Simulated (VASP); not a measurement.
# ZrSe₂: electron bands

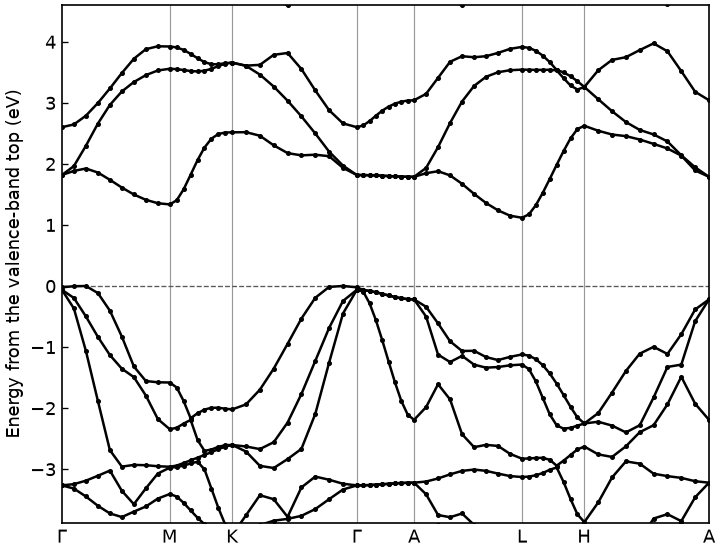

ZrSe₂ in the trigonal space group P3̄m1, with a = 3.766 Å and c = 6.150 Å. The bands below were calculated in VASP with the HSE06 functional (a plane-wave cutoff of 350 eV and 5 × 5 × 3 k-points). Dots are the computed points. Zero is the top of the valence band.

On the lines shown, the highest filled state is between Γ and K (about 11 % of the way from Γ), the lowest empty one at L. The gap between them is 1.12 eV and indirect; the smallest vertical gap is 1.84 eV, at Γ. Another maximum, between Γ and M (about 22 % of the way from Γ), lies only 1 meV lower. Spin–orbit coupling isn't included.

```
point  highest filled (eV)  lowest empty (eV)  difference (eV)
    Γ                −0.02               1.82             1.84
    M                −1.58               1.34             2.92
    K                −2.02               2.52             4.54
    A                −0.22               1.79             2.01
    L                −1.12               1.12             2.24
    H                −2.25               2.62             4.88
```

Run time: 20 min on 4 MPI ranks of AMD EPYC 7R43 (Zen 3), shared host (VASP, SCF and bands, HSE06, ZrSe2, 3 atoms, k-mesh 5×5×3, cutoff 350 eV).
